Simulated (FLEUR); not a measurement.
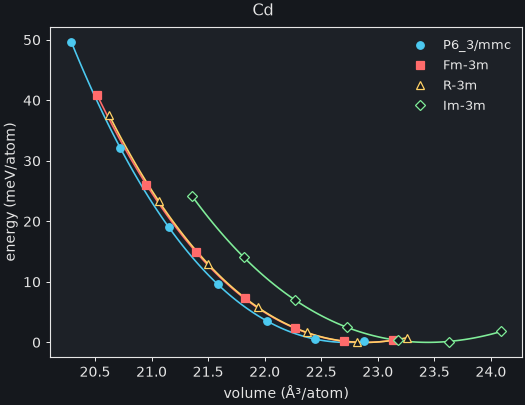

The figure shows the energy against volume, with one curve for each structure, for Cd. Each energy curve has its own zero, so the curves don't rank the structures.

Computed with FLEUR MaX-R8.1 (later development tree): all-electron LAPW DFT, no spin polarisation; energies at scaled volumes of the given cell, shape and fractions fixed, counted from the fit's minimum, third-order Birch-Murnaghan fit. Level: PBE.

```tsv
setting	value
occupations	Fermi–Dirac
smearing width	0.05 eV
potentials	all electron
```

Settings that differ: P6_3/mmc: k mesh 10×10×5; Fm-3m: k mesh 10×10×10; R-3m: k mesh 10×10×10; Im-3m: k mesh 10×10×10.

Limits of the calculation: shape and atomic fractions are frozen while scaling, which makes layered, chain and framework solids too stiff.
